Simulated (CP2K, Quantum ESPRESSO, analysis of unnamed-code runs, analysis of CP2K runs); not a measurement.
# Where H_i (8-fold void) puts its levels in KCl (Fm-3m) (CP2K), part 2 of 2

Question: at which Fermi levels does H_i (8-fold void) in KCl (Fm-3m) change its charge? Model: a cell of 64 host atoms with 1 H put in.

CP2K 2026.2; CP2K Gaussian and plane waves DFT, PBEsol, SR-DZVP basis, GTH potentials; charged supercells in a uniform background, point-charge correction with alignment at far sites; the defect is named by its starting site, which the atom put in leaves on relaxing, at some charges or all; energies and band edges count from a defect-free reference that was run again at each level.

So far. Step 2 (Band edges): The gap at this level is 5.01 eV.

### 3. Relaxing each charge state (continued)

Level of this step: CP2K Gaussian and plane waves DFT, PBEsol, SR-DZVP basis, GTH potentials; relaxation of all atoms of a defect supercell (CP2K).

Step by step:

```csv
step,energy less that of the first step (eV)
0,0.0000
1,-0.0203
2,-0.0411
3,-0.0426
```

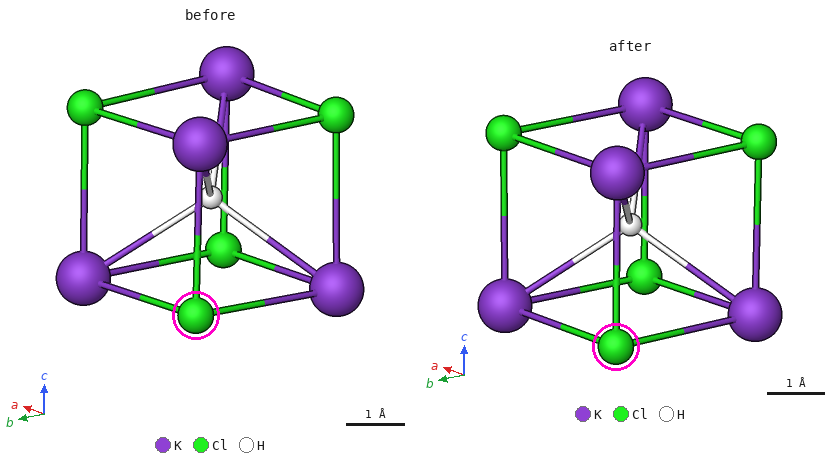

Before and after: the atoms that start within 5 Å of the centre. Cl54, which moves most, is ringed if it is among them.

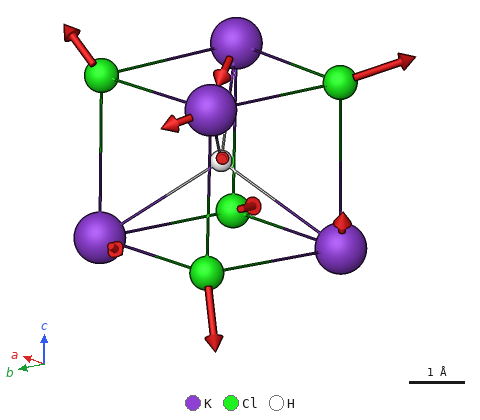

Displacements in the relaxation near the centre, exaggerated; the longest in the cell stands for 0.09 Å.

The atoms that moved most (Å):

```
atom      dx      dy      dz  length
Cl54  -0.046   0.025  -0.072   0.089
Cl53  -0.030  -0.077   0.021   0.085
Cl56   0.056   0.005   0.042   0.070
Cl55   0.020  -0.050  -0.007   0.054
 K51  -0.024   0.040  -0.025   0.053
 K50   0.010   0.042  -0.010   0.045
 K49  -0.012   0.007   0.031   0.034
 K52   0.007  -0.025  -0.018   0.032
```

Neighbours of H65 at the end:

```
atom  distance (Å)
 K50         2.704
 K49         2.718
 K52         2.728
 K51         2.740
Cl54         2.743
Cl56         2.765
Cl53         2.771
Cl55         2.808
```

Energies on the run's own zero. States near gap, by row:

| spin | k | band | energy (eV) | filled by count |
| --- | --- | --- | --- | --- |
| up | 0 | 253 | -0.2248 | 1 |
| up | 0 | 254 | -0.0965 | 1 |
| up | 0 | 255 | -0.0963 | 1 |
| up | 0 | 256 | -0.0958 | 1 |
| up | 0 | 257 | 0.9987 | 1 |
| up | 0 | 258 | 4.978 | 0 |
| up | 0 | 259 | 6.334 | 0 |
| up | 0 | 260 | 6.335 | 0 |
| up | 0 | 261 | 6.336 | 0 |
| down | 0 | 252 | -0.225 | 1 |
| down | 0 | 253 | -0.2246 | 1 |
| down | 0 | 254 | -0.0935 | 1 |
| down | 0 | 255 | -0.0933 | 1 |
| down | 0 | 256 | -0.0929 | 1 |
| down | 0 | 257 | 3.354 | 0 |
| down | 0 | 258 | 5.02 | 0 |
| down | 0 | 259 | 6.341 | 0 |
| down | 0 | 260 | 6.343 | 0 |

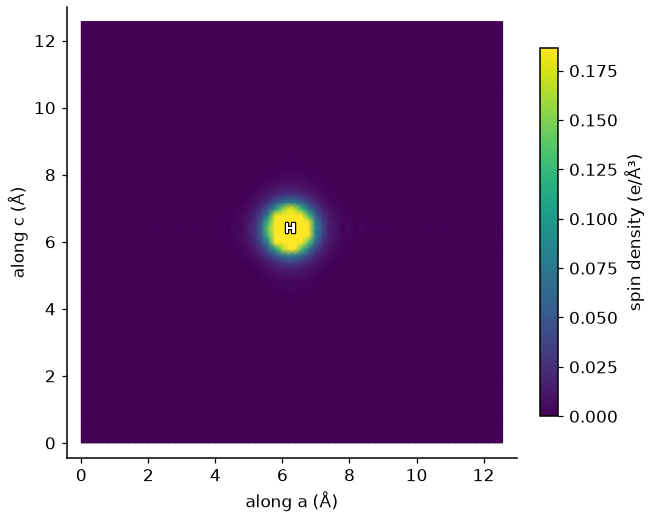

Spin density in the ac plane at fractional y = 0.625, through the centre, with atoms of H within 0.45 Å of it.

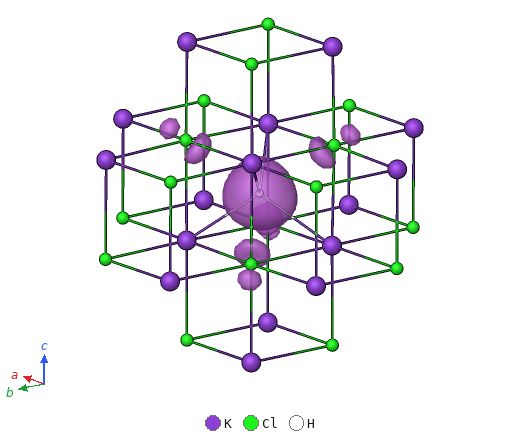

Surface of spin density = 0.021 e/Å³, which holds about 70 % of the integral of its size. Atoms within 5.5 Å of the centre are drawn.

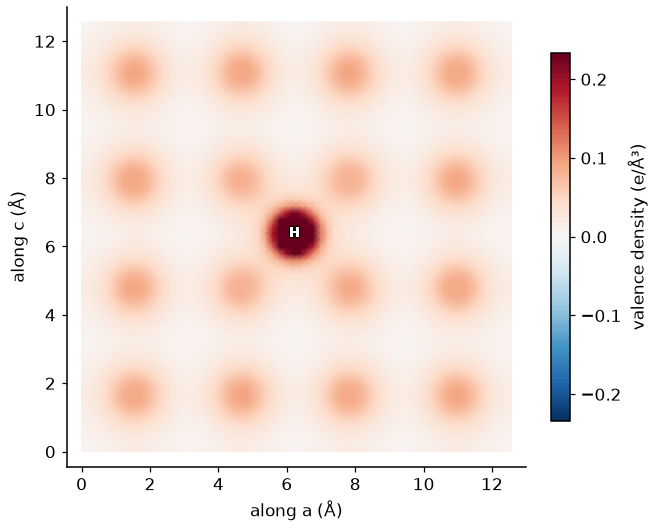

Valence density in the ac plane at fractional y = 0.625, through the centre, with atoms of H within 0.45 Å of it. It is the smooth field of the valence electrons, not physical close to the nuclei.

The states that were run, at the zone centre alone, on 1 thread of Arm Neoverse V2, shared host:

```csv
charge,moment (μB),outcome,structures computed,largest displacement of a host atom from its site (Å),lowest empty less highest filled level (eV)
−1,0,converged,7,0.39,2.00
0,1,converged,4,0.06,2.36
+1,0,converged,27,0.68,4.88
```

Against the host's sites the lattice moves most at charge +1 (0.68 Å); the smallest move among the states is 0.06 Å.

At charge +1 the atom put in ends 1.50 Å from where it was put, so the defect's name tells the start alone.

### 4. Corrections and levels

A charged cell interacts with its images and the background. The point-charge term, screened by the static dielectric constant, takes that out, and the potential far from the defect is aligned with the host's. Chemical potentials: Cl (Cl2 molecule), H (H2 molecule) and K (bcc), run alike.

By state, in eV; the first energy still holds the atoms taken out or put in:

```
charge  moment (μB)  energy over the host, electrons at the valence top  point-charge term  potential shift at far sites  its spread  correction
    −1            0                                             -10.182              0.307                         0.023       0.014       0.285
     0            1                                             -13.073              0.000                             -           -       0.000
    +1            0                                             -17.000              0.307                        -0.010       0.033       0.297
```

Potentials at atomic sites for charge −1, some of the atoms; distances and the model charge refer to the site on which the defect was built:

| atom | distance from that site (Å) | potential less the host's (eV) | point-charge model (eV) |
| --- | --- | --- | --- |
| K49 | 2.438 | 0.442 | 0.518 |
| Cl53 | 3.110 | 0.282 | 0.287 |
| Cl64 | 5.201 | -0.009 | -0.010 |
| Cl39 | 5.217 | -0.006 | -0.011 |
| K19 | 5.256 | 0.028 | -0.013 |
| K60 | 5.270 | 0.029 | -0.014 |
| K44 | 6.823 | -0.092 | -0.103 |
| K43 | 6.830 | -0.091 | -0.104 |
| Cl31 | 6.881 | -0.068 | -0.105 |
| Cl29 | 6.898 | -0.057 | -0.106 |
| Cl16 | 8.161 | -0.133 | -0.150 |

Over the charge states the far sites scatter by a standard deviation of up to 0.03 eV about the model once its mean shift is taken off, which is the uncertainty of the alignment.

Limit set by the element alone; other compounds of these elements are not counted. Chemical potentials from the elements' reference states: Cl 0.00 eV, K -4.10 eV, H 0.00 eV. Formation energy by charge state (Cl-rich; gap 5.01 eV):

```csv
charge,at valence top (eV),at conduction bottom (eV),correction included (eV)
+1,-1.18,3.84,0.30
0,2.45,2.45,0.00
−1,5.63,0.62,0.28
```

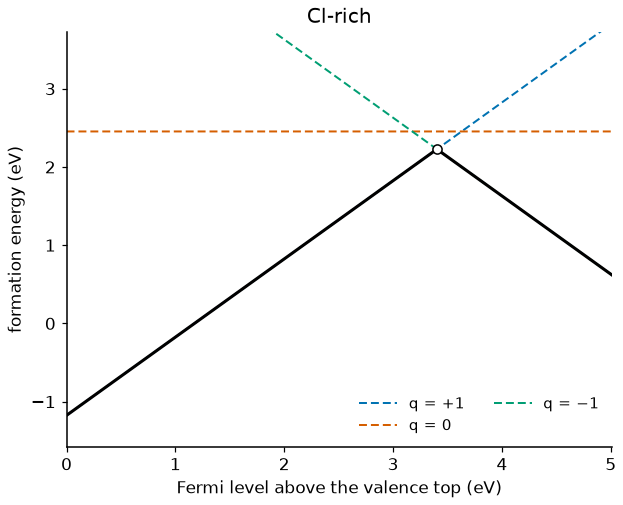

Formation energy against Fermi level; the thick line follows the lowest charge state and circles mark the transition levels.

Limit set by the element alone; other compounds of these elements are not counted. Chemical potentials from the elements' reference states: K 0.00 eV, Cl -4.10 eV, H 0.00 eV. Formation energy by charge state (K-rich; gap 5.01 eV):

```
charge  at valence top (eV)  at conduction bottom (eV)  correction included (eV)
    +1                -1.18                       3.84                      0.30
     0                 2.45                       2.45                      0.00
    −1                 5.63                       0.62                      0.28
```

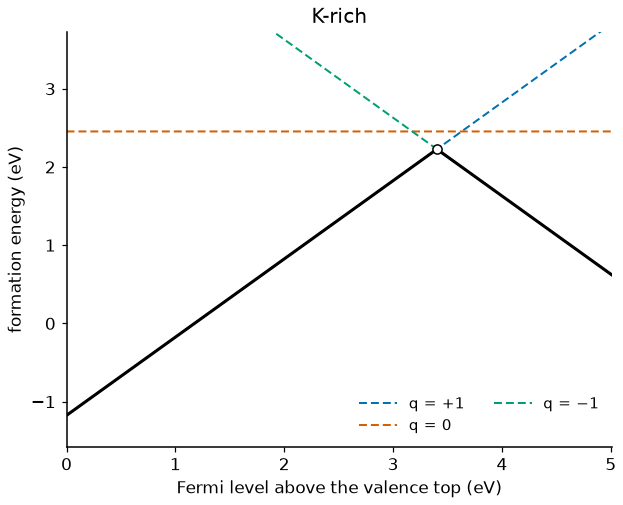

Formation energy against Fermi level; the thick line follows the lowest charge state and circles mark the transition levels.

So at this level: (+1/0) at 3.63 eV (3.93 without the correction) and (0/−1) at 3.18 eV (2.89 without the correction), in a gap of 5.01 eV. Charge 0 is not the lowest at any Fermi level, so the levels next to it are not crossed: the charge changes at (+1/−1), 3.40 eV. At the zone centre alone a defect band is sampled at one point, which in cells of this size can move these levels by tenths of an eV or more.

The charge transition levels (eV, zero at the valence-band top of the host):

```csv
,conduction bottom,valence top
H_i (8-fold void),5.01,0.00
```

```csv
,level,energy (eV)
H_i (8-fold void),(+1/−1),3.40
```

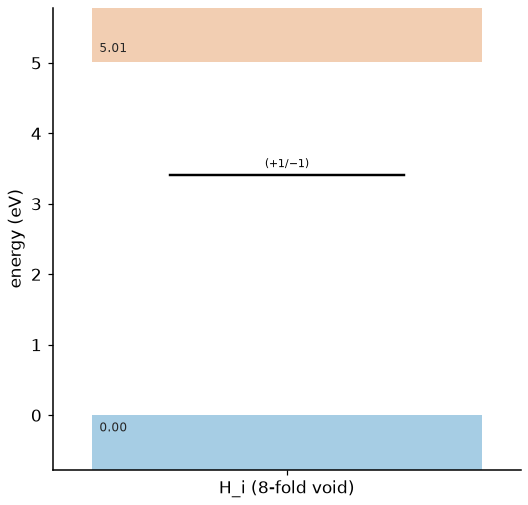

Charge transition levels. Shaded: valence and conduction bands.

### 5. Outcome

```yaml
gap_of_the_host_cp2k_pbesol: 5.01 eV
level_plus_1_minus_1_cp2k_pbesol_sr_dzvp_gamma: 3.40 eV above the valence top
```

**Reading.** At the level trusted most (CP2K, PBEsol, SR-DZVP, Γ) the charge changes at 3.40 eV (+1/−1) above the valence top, in a gap of 5.01 eV. Of the charges placed (−1, 0 and +1), the lowest changes at 3.40 eV (+1/−1) above the valence top, in a gap of 5.01 eV. Run too, but set aside: CP2K, HSE06, UZH-DZVP, ADMM, Γ (with potassium this set-up gives total energies about 60 eV a K atom above the first level, unlike all other elements run alike, and the cause was not found). CP2K warns that the screened exchange reaches further than half the cell and that total energies may suffer; neither this nor the small auxiliary basis was tested against a larger cell or plane waves, so the hybrid's gap and levels are rough. The formation energy turns negative for some Fermi levels (Cl-rich), which would push the Fermi level away from there. The formation energy turns negative for some Fermi levels (K-rich), which would push the Fermi level away from there. Only the charges −1, 0 and +1 were placed; others may be stable too. What this leaves open: sampling at the zone centre alone can move energies of charged and open-shell states by tenths of an eV or more in cells of this size; PBEsol makes the gap too small and tends to spread out bound carriers; where a gas molecule sets a chemical potential or the host's formation energy, its binding is uncorrected.

[Logs are printed without paths, hosts, clocks, repeated set-up lines and the standing remarks that a program may print on its own settings, such as how far it seeks lower states.]

[Hosts, paths, dates, database ids (printed as entryN), source tags and the programs' standing remarks are cut or masked in the printed files.]

[For some hosts the program warned that the k-mesh of the response run may be too coarse for force constants and the static dielectric constant; such warnings are not shown here.]

[Charge tables in the logs are Mulliken or Hirshfeld populations, whose sizes and signs can differ; where basis functions stand at a vacancy, SIESTA counts their charge against the missing atom's valence.]

[In relaxation paths of CP2K, step 0 can be the structure after the first move, since the trajectory file begins there, and the last row can be the final structure solved once more.]

[This study's Quantum ESPRESSO runs used version 7.5.]
